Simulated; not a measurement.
**Al$_{11}$CrGa$_{12}$As$_{24}$ (charge +1): single-point calculation (part 1 of 2)**

The run: single-point calculation of Al$_{11}$CrGa$_{12}$As$_{24}$ (defect cell, 48 atoms in the cell, total charge +1). Method and program: DFT, PBE, plane waves, PAW, Ueff = 6 eV on Cr d, spin-polarised.

The structure derives from a Materials Project entry.

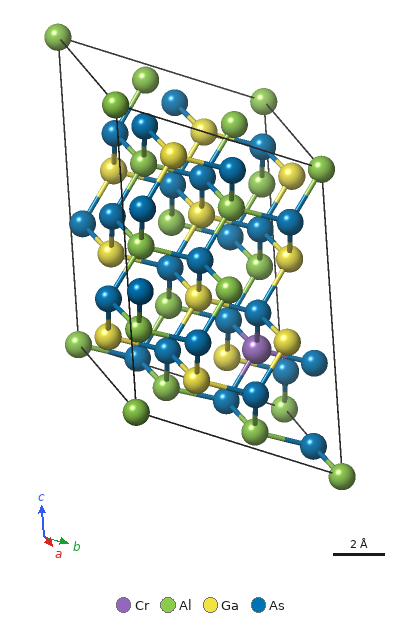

Fig. 1: The structure as given in the input (ball-and-stick view of the cell of the calculation, seen slightly off an axis). An atom can appear more than once, as a periodic image.

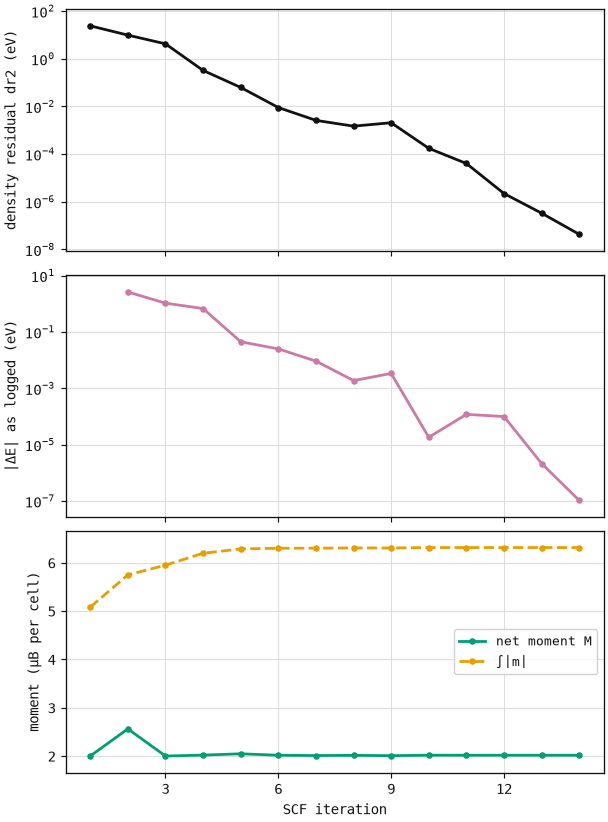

Fig. 2: Convergence of the self-consistent field: density residual dr2, size of the energy change and magnetic moment against the SCF iteration. The residual falls almost steadily, with no more than small rises. The net moment starts and ends at 2.0 μB per cell, with excursions between 2.0 and 2.6 on the way.

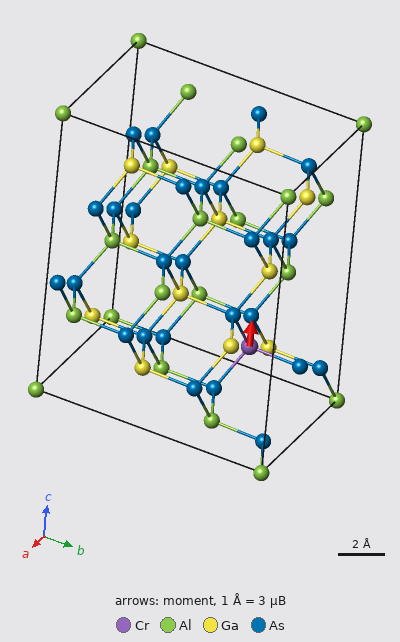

Fig. 3: Magnetic moments of the sites as red arrows (ball-and-stick view of the cell of the calculation, seen slightly off an axis); small moments hardly show. The run is collinear, so the axis drawn is arbitrary. Site moments: Cr1 (3.52 μB); As33 (−0.17 μB); As41, As45, As46 (−0.16 μB). They are counted near the atoms and needn't add up to the moment of the cell. Atoms are counted from 1 in the order of the input.

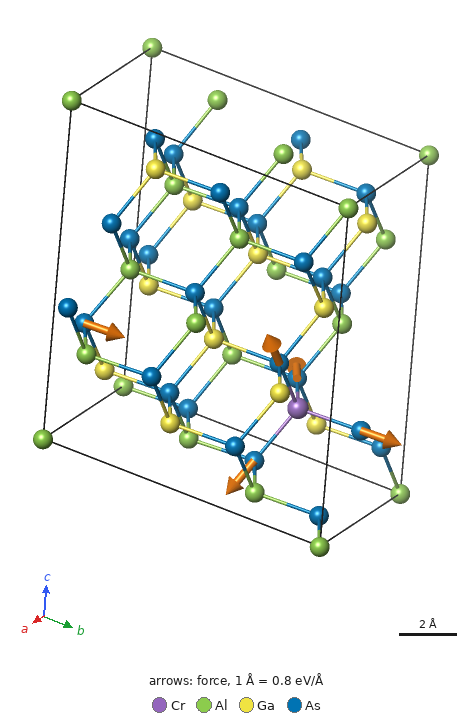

Fig. 4: Forces on the atoms as orange arrows (ball-and-stick view of the cell of the calculation, seen slightly off an axis); the smallest are left out. The largest act on As45 (1.28 eV/Å); As41, As46 (1.27 eV/Å); As33 (1.26 eV/Å). Atoms are counted from 1 in the order of the input and aren't labelled in the picture. The geometry is not a stationary point of this energy.

These pictures come from the run below.

## Input
```yaml
crystal:
  lattice:
    - [6.0857725796, -5.8560373951, 6.6239081436]
    - [6.0857725796, 5.8560373951, -6.6239081436]
    - [-6.0857725796, 8.1984523531, 6.6239081437]
  atoms:
    - { symbol: Cr, position: [0.5002278789, 0.7496629929, 0.2498908718], spin: 4.0 }
    - { symbol: Al, position: [0.8347115216, 0.0825037814, 0.2494124817] }
    - { symbol: Al, position: [0.3342826018, 0.834892964, 0.5002351388] }
    - { symbol: Al, position: [0.6653421748, 0.165952537, 0.5002351388] }
    - { symbol: Al, position: [0.1662947442, 0.9177050662, 0.7493318808] }
    - { symbol: Al, position: [0.4998816953, 0.2504408556, 0.7503225509] }
    - { symbol: Al, position: [0.9984456643, -0.0007962083, 0.997649456] }
    - { symbol: Al, position: [0.1669087003, 0.4147009601, 0.2494124817] }
    - { symbol: Al, position: [1.0001682058, 0.500786407, 0.5009546128] }
    - { symbol: Al, position: [0.8316268146, 0.5830371366, 0.7493318808] }
    - { symbol: Al, position: [0.3328691694, 0.3319320069, 1.00129269] }
    - { symbol: Al, position: [0.6693606831, 0.6684235206, 1.00129269] }
    - { symbol: Ga, position: [0.7485369728, 0.8770796912, 0.625616664] }
    - { symbol: Ga, position: [0.0841142875, 0.2089843813, 0.6261770277] }
    - { symbol: Ga, position: [0.5838910117, 0.9590029752, 0.8754052519] }
    - { symbol: Ga, position: [0.9164022767, 0.2915142402, 0.8754052519] }
    - { symbol: Ga, position: [0.4143170828, 0.0391315754, 0.123287042] }
    - { symbol: Ga, position: [0.7512050505, 0.374222865, 0.1254279155] }
    - { symbol: Ga, position: [0.2502412055, 0.1246668486, 0.3749080541] }
    - { symbol: Ga, position: [0.4171926464, 0.5420627402, 0.6261770277] }
    - { symbol: Ga, position: [0.2494993132, 0.6262349159, 0.8757342291] }
    - { symbol: Ga, position: [0.0841554666, 0.7089699592, 0.123287042] }
    - { symbol: Ga, position: [0.580920396, 0.4560258538, 0.3739444334] }
    - { symbol: Ga, position: [0.9179185795, 0.7930240374, 0.3739444334] }
    - { symbol: As, position: [0.1861097097, 0.9690279701, 0.1551376798] }
    - { symbol: As, position: [0.5215394404, 0.3010626155, 0.1564724211] }
    - { symbol: As, position: [0.0213446491, 0.0534312096, 0.4069198379] }
    - { symbol: As, position: [0.3534886283, 0.3855751888, 0.4069198379] }
    - { symbol: As, position: [0.854106453, 0.1366516231, 0.6561107076] }
    - { symbol: As, position: [0.1878683716, 0.4693307448, 0.6571991164] }
    - { symbol: As, position: [0.6870611726, 0.2189914197, 0.9060525923] }
    - { symbol: As, position: [0.8554098056, 0.6349329808, 0.1564724211] }
    - { symbol: As, position: [0.6825697806, 0.719391935, 0.4019617155] }
    - { symbol: As, position: [0.5194590845, 0.8020042546, 0.6561107076] }
    - { symbol: As, position: [0.0195881282, 0.5515189478, 0.9049681808] }
    - { symbol: As, position: [0.353449233, 0.8853800526, 0.9049681808] }
    - { symbol: As, position: [0.9368017153, 0.8423392578, 0.7791409731] }
    - { symbol: As, position: [0.2721841919, 0.1784556746, 0.7826077901] }
    - { symbol: As, position: [0.7715910521, 0.9271602803, 0.0313100015] }
    - { symbol: As, position: [0.1041497212, 0.2597189493, 0.0313100015] }
    - { symbol: As, position: [0.6023881871, 0.0038453551, 0.2805993337] }
    - { symbol: As, position: [0.9387438221, 0.3442929636, 0.2830367857] }
    - { symbol: As, position: [0.4377670127, 0.094136214, 0.5319032266] }
    - { symbol: As, position: [0.6041521155, 0.5104235982, 0.7826077901] }
    - { symbol: As, position: [0.4403192159, 0.596895045, 0.0372142609] }
    - { symbol: As, position: [0.2767539786, 0.6782111466, 0.2805993337] }
    - { symbol: As, position: [0.7705545467, 0.4267540876, 0.5308579287] }
    - { symbol: As, position: [0.1041038412, 0.760303382, 0.5308579287] }
  host:
    lattice:
      - [2.0285908599, 1.171207479, 6.6239081436]
      - [-2.0285908599, 1.171207479, 6.6239081436]
      - [0.0, -2.342414958, 6.6239081436]
    atoms:
      - { symbol: Al, position: [0.9997345872, 0.9997345872, 0.9997345872] }
      - { symbol: Ga, position: [0.5001661657, 0.5001661657, 0.5001661657] }
      - { symbol: As, position: [0.124638629, 0.124638629, 0.124638629] }
      - { symbol: As, position: [0.6254616181, 0.6254616181, 0.6254616181] }
total_charge: 1
basis:
  ecutwfc: 420
  xc_grid: 2
kpoints:
  mp_grid: { grid: [2, 2, 2], shift: [0.5, 0.5, 0.5] }
hamiltonian:
  xc: pbe
  hubbard: { sites: [{ species: Cr, l: d, u_eff: 6.0 }], double_counting: fll }
scf:
  occupations: { method: gaussian, width: 0.01 }
output:
  forces: true
  eigenvalues: true
magnetization:
  spin_polarized: true
```

Run as:
```bash
dft run input.yaml --threads 4 --pin off --max-ram 10240MiB --backend cpu --events-out ev --progress --plain --runs-dir out
```

## What the program printed
```
Cr: projections on atomic orbitals take those of the free atom [Ne] 3s2 3p6 3d5 4s1, of charge +0.00 (hamiltonian.pseudopotentials.projection_atoms); the dataset's partial waves leave at most 7.0e-7 of an orbital's norm unspanned inside its sphere
Al: projections on atomic orbitals take those of the free atom [Ne] 3s2 3p1, of charge +0.00 (hamiltonian.pseudopotentials.projection_atoms); the dataset's partial waves leave at most 3.3e-8 of an orbital's norm unspanned inside its sphere
Ga: projections on atomic orbitals take those of the free atom [Ar] 3d10 4s2 4p1, of charge +0.00 (hamiltonian.pseudopotentials.projection_atoms); the dataset's partial waves leave at most 1.1e-6 of an orbital's norm unspanned inside its sphere
As: projections on atomic orbitals take those of the free atom [Ar] 3d10 4s2 4p3, of charge +0.00 (hamiltonian.pseudopotentials.projection_atoms); the dataset's partial waves leave at most 1.7e-6 of an orbital's norm unspanned inside its sphere
Engine: dft, x86_64-unknown-linux-gnu
Pseudopotentials: kind: paw
Pseudopotential: Cr, paw, valence charge 14, recommended cutoff 420 eV (normal), Cr.paw
Pseudopotential: Al, paw, valence charge 3, recommended cutoff 420 eV (normal), Al.paw
Pseudopotential: Ga, paw, valence charge 13, recommended cutoff 420 eV (normal), Ga.paw
Pseudopotential: As, paw, valence charge 15, recommended cutoff 420 eV (normal), As.paw
Functional definition: PBE
  parameter kappa = 0.804
  parameter beta = 0.06672455060314922
  exchange = pbe_x(kappa = kappa, mu = beta*pi^2/3)
  correlation = pbe_c(beta = beta)
Crystal: 48 atoms, lattice volume = 1133.118 Å³
Basis set: ecut = 420 eV, 22165 PW (Γ), exchange–correlation on 144×144×180 points (8 copies of the dense FFT grid, shifted against one another)
Bands: 340, of which v1, the nominal top of the filled ones, is band 281 counted from 1 (280 counted from 0)
Symmetry: 2 space group operations
Space group: Cm (ITA 8), of the structure as read, at distance tolerance 1.0e-4 Å
Magnetic group: BNS 8.32 (UNI 39), of the structure as read, at distance tolerance 1.0e-4 Å
k-points: 4 of 8 (time reversal used)
Non-local potential: Cr, projectors of the file, l = 0: 3, l = 1: 2, l = 2: 3, l = 3: 1
Non-local potential: Al, projectors of the file, l = 0: 2, l = 1: 2, l = 2: 1
Non-local potential: Ga, projectors of the file, l = 0: 2, l = 1: 2, l = 2: 3, l = 3: 1
Non-local potential: As, projectors of the file, l = 0: 2, l = 1: 2, l = 2: 3, l = 3: 1
PAW form: soft (Blöchl's): semilocal exchange-correlation on the pseudo side does not see the compensation charge
PAW one-centre angular grid: Cr, 590 points (default); XC on 64 Gauss nodes
PAW one-centre angular grid: Al, 110 points (default); XC on 64 Gauss nodes
PAW one-centre angular grid: Ga, 590 points (default); XC on 64 Gauss nodes
PAW one-centre angular grid: As, 590 points (default); XC on 64 Gauss nodes
Initial density: superposition of atomic densities (chi_scale 0.1, normalization cell)
Starting moments: Σ|m| = 4 μB on 1 of 48 sites
Initial wavefunctions: pseudopotential atomic-orbital guess
Functional: x = pbe(κ = 0.804, μ = 0.2195149727645171), c = pbe(β = 0.06672455060314922)
SCF iter   1: F=—  HF=-171259.896990 eV  |F-HF|=—  |Δ(HF+E_count)|=         —  Δρ=2.58e-2 (↑2.58e-2 ↓1.97e-2)  dr2=2.39e1  dr2_m=1.25e0  M=2.000 μB ∫|m|=5.080 μB  β_m=0.30  ethr=3.10e-3  ⟨swp⟩=5.9  Hψ=9373  notcnv=0  defer=45
preconditioner: auto → Resta (q_TF=auto, 2.427 Å⁻¹)  ε∞=3.6  [insulator: Δε(μ)=0.316 eV  Ē_g=12.110 eV  σ=0.010 eV  W_gap=1.00  n_scr=272 (ndim 8)  ℏωp=19.5 eV  f_vac=0.000  D(μ)=0.00/eV (n_scr^D=0)  ε∞_Penn≈3.6]
spin=Collinear: Resta preconditioning applied to the charge; magnetization (m = ρ↑ − ρ↓) channel mixes plain (no charge-response kernel on spin).
SCF iter   2: F=—  HF=-171257.265439 eV  |F-HF|=—  |Δ(HF+E_count)|=    2.63e0  Δρ=1.46e-2 (↑1.33e-2 ↓1.46e-2)  dr2=9.75e0  dr2_m=1.04e-1  M=2.561 μB ∫|m|=5.748 μB  β_m=1.00  ethr=3.10e-3  ⟨swp⟩=2.5  Hψ=5425  notcnv=0  defer=425
SCF iter   3: F=—  HF=-171256.213395 eV  |F-HF|=—  |Δ(HF+E_count)|=    1.05e0  Δρ=9.93e-3 (↑9.93e-3 ↓9.00e-3)  dr2=4.20e0  dr2_m=7.94e-2  M=2.000 μB ∫|m|=5.948 μB  β_m=0.30  ethr=1.74e-3  ⟨swp⟩=2.6  Hψ=3745  notcnv=0  defer=425
SCF iter   4: F=—  HF=-171255.536537 eV  |F-HF|=—  |Δ(HF+E_count)|=   6.77e-1  Δρ=2.67e-3 (↑2.67e-3 ↓2.64e-3)  dr2=3.22e-1  dr2_m=5.41e-3  M=2.019 μB ∫|m|=6.195 μB  β_m=1.00  ethr=7.47e-4  ⟨swp⟩=2.2  Hψ=3331  notcnv=0  defer=424
SCF iter   5: F=—  HF=-171255.581412 eV  |F-HF|=—  |Δ(HF+E_count)|=   4.49e-2  Δρ=1.27e-3 (↑1.27e-3 ↓1.04e-3)  dr2=6.23e-2  dr2_m=9.41e-4  M=2.046 μB ∫|m|=6.285 μB  β_m=1.00  ethr=5.74e-5  ⟨swp⟩=2.5  Hψ=4787  notcnv=0  defer=426
SCF iter   6: F=—  HF=-171255.606512 eV  |F-HF|=—  |Δ(HF+E_count)|=   2.51e-2  Δρ=5.29e-4 (↑5.29e-4 ↓4.79e-4)  dr2=8.95e-3  dr2_m=3.08e-4  M=2.016 μB ∫|m|=6.299 μB  β_m=0.30  ethr=1.11e-5  ⟨swp⟩=2.2  Hψ=3120  notcnv=0  defer=426
SCF iter   7: F=—  HF=-171255.615737 eV  |F-HF|=—  |Δ(HF+E_count)|=   9.22e-3  Δρ=3.18e-4 (↑3.18e-4 ↓2.80e-4)  dr2=2.59e-3  dr2_m=1.90e-4  M=2.010 μB ∫|m|=6.300 μB  β_m=0.30  ethr=1.59e-6  ⟨swp⟩=2.0  Hψ=4580  notcnv=0  defer=426
Mixer restart at iter 7: flushing history
spin-set hold released at iteration 7 (site moments contracting): the magnetisation degrees of freedom join the quasi-Newton model from the next iteration; the mixer history was flushed
SCF iter   8: F=—  HF=-171255.617613 eV  |F-HF|=—  |Δ(HF+E_count)|=   1.88e-3  Δρ=2.04e-4 (↑2.00e-4 ↓2.04e-4)  dr2=1.48e-3  dr2_m=4.10e-5  M=2.014 μB ∫|m|=6.305 μB  β_m=0.61  ethr=4.60e-7  ⟨swp⟩=3.0  Hψ=4328  notcnv=0  defer=426
SCF iter   9: F=—  HF=-171255.620984 eV  |F-HF|=—  |Δ(HF+E_count)|=   3.37e-3  Δρ=2.94e-4 (↑2.94e-4 ↓7.36e-5)  dr2=2.06e-3  dr2_m=1.75e-4  M=2.007 μB ∫|m|=6.304 μB  β_m=0.50  ethr=2.64e-7  ⟨swp⟩=2.0  Hψ=4588  notcnv=0  defer=426
SCF iter  10: F=—  HF=-171255.620966 eV  |F-HF|=—  |Δ(HF+E_count)|=   1.83e-5  Δρ=7.40e-5 (↑7.40e-5 ↓3.80e-5)  dr2=1.74e-4  dr2_m=1.12e-5  M=2.017 μB ∫|m|=6.313 μB  β_m=0.53  ethr=2.64e-7  ⟨swp⟩=2.0  Hψ=4554  notcnv=0  defer=426
SCF iter  11: F=—  HF=-171255.621085 eV  |F-HF|=—  |Δ(HF+E_count)|=   1.19e-4  Δρ=2.76e-5 (↑2.76e-5 ↓2.52e-5)  dr2=4.02e-5  dr2_m=6.73e-7  M=2.016 μB ∫|m|=6.313 μB  β_m=0.72  ethr=3.10e-8  ⟨swp⟩=2.4  Hψ=4650  notcnv=0  defer=424
SCF iter  12: F=—  HF=-171255.621184 eV  |F-HF|=—  |Δ(HF+E_count)|=   9.96e-5  Δρ=6.17e-6 (↑6.17e-6 ↓5.12e-6)  dr2=2.21e-6  dr2_m=2.61e-8  M=2.016 μB ∫|m|=6.313 μB  β_m=0.70  ethr=7.15e-9  ⟨swp⟩=2.0  Hψ=4157  notcnv=0  defer=424
SCF iter  13: F=—  HF=-171255.621186 eV  |F-HF|=—  |Δ(HF+E_count)|=   2.14e-6  Δρ=3.23e-6 (↑3.23e-6 ↓1.55e-6)  dr2=3.31e-7  dr2_m=2.36e-8  M=2.016 μB ∫|m|=6.313 μB  β_m=0.73  ethr=3.93e-10  ⟨swp⟩=2.0  Hψ=4508  notcnv=0  defer=424
SCF iter  14: F=-171255.621186 eV  HF=-171255.621186 eV  |F-HF|=9.08e-9  |Δ(HF+E_count)|=   1.05e-7  Δρ=1.52e-6 (↑1.52e-6 ↓5.47e-7)  dr2=4.30e-8  dr2_m=5.90e-9  M=2.016 μB ∫|m|=6.313 μB  ethr=1.78e-11  ⟨swp⟩=10.6  Hψ=13953  notcnv=0
SCF 1 converged in 14 iterations: F = -171255.621186 eV  dr2 = 4.30e-8
  greatest PAW one-centre occupation: 1.000 electrons in one spin orbital (limit 2), on the Cr atom at site 0 (counted from 0), in its partial waves of l = 0
SCF converged after 14 iterations
Magnetization: 2.0162 μB (282.0081 up, 279.9919 down)
Absolute magnetization: 6.2875 μB (∫|ρ↑−ρ↓|, with the PAW one-centre terms)
Spin contamination: 1.9924 ħ² per cell (⟨S²⟩ above its minimum at these occupations)
Per-site moments (μB) at R_I (Å): [(3.520662122809101, 0.9964484458646944), (-0.0046927315849732455, 1.0198192638819634), (-0.005522898721547705, 1.019457454585449), (-0.005522898721547844, 1.0194574545854485), (-0.0056837934874690394, 1.0222870197760108), (-0.0014324817563337521, 1.0216532939382674), (-0.0072318307885447485, 1.022007896404801), (-0.004692731584973208, 1.0198192638819634), (-0.002590053604542672, 1.0230044778813134), (-0.005683793487469084, 1.022287019776011), (-0.0061562252450585945, 1.0196496829969033), (-0.006156225245058678, 1.0196496829969026), (-0.005158634898841552, 1.0224463893851692), (-0.0009299135614301398, 1.0247151382435358), (-0.0027845500173160204, 1.0239084848074518), (-0.002784550017315889, 1.0239084848074518), (-0.005305159703598309, 1.0219273619054845), (-0.001191344078598417, 1.023805982783216), (-0.0043878812196462775, 1.024785407965071), (-0.0009299135614301644, 1.0247151382435356), (-0.004810720337912676, 1.0224201172627274), (-0.005305159703598077, 1.0219273619054836), (-0.0037616302469260865, 1.0221618008145317), (-0.0037616302469256927, 1.022161800814532), (-0.01618890811849788, 1.0225973335689604), (-0.030639296781056147, 1.0221618008145317), (-0.012645125862808375, 1.0198192638819634), (-0.012645125862808441, 1.0198192638819634), (-0.012739578755384496, 1.021781336613312), (-0.02547961026859192, 1.0248584417053939), (-0.0075835181236939, 1.0228852732430966), (-0.030639296781056265, 1.022161800814532), (-0.16798548113853135, 0.9964484458646944), (-0.012739578755384581, 1.021781336613312), (-0.013085168713504179, 1.0219273619054836), (-0.013085168713503563, 1.0219273619054845), (-0.02773303392444452, 1.0222870197760108), (-0.018963907392459515, 1.0216532939382674), (-0.011001526741885304, 1.0196496829969026), (-0.011001526741885327, 1.0196496829969033), (-0.15738120984126833, 1.0000199038045752), (-0.03451358239149883, 1.0232415777306096), (-0.011278298536509999, 1.0194574545854485), (-0.01896390739245935, 1.021653293938268), (-0.16024534487692244, 0.9987376425854119), (-0.157381209841268, 1.0000199038045752), (-0.03864262844808346, 1.0230044778813134), (-0.038642628448083194, 1.0230044778813137)]
Free energy (F): -171255.621186 eV
Harris-Foulkes:  -171255.621186 eV  (|F-HF|=9.08e-9)
Internal energy: -171255.620930 eV  (E = F + TS)
E sigma→0 (E₀):  -171255.621058 eV
Entropy (-TS):   -0.000256 eV (-0.005 meV/atom)
Fermi energy:    6.713579 eV
```

Timing: the run behind this (48 atoms in its input) took 1.7 min on 4 threads of Intel Xeon 6975P-C (Granite Rapids), with a peak memory of 7.6 GiB. The machine was shared, so the time is rough. The program was a development build.
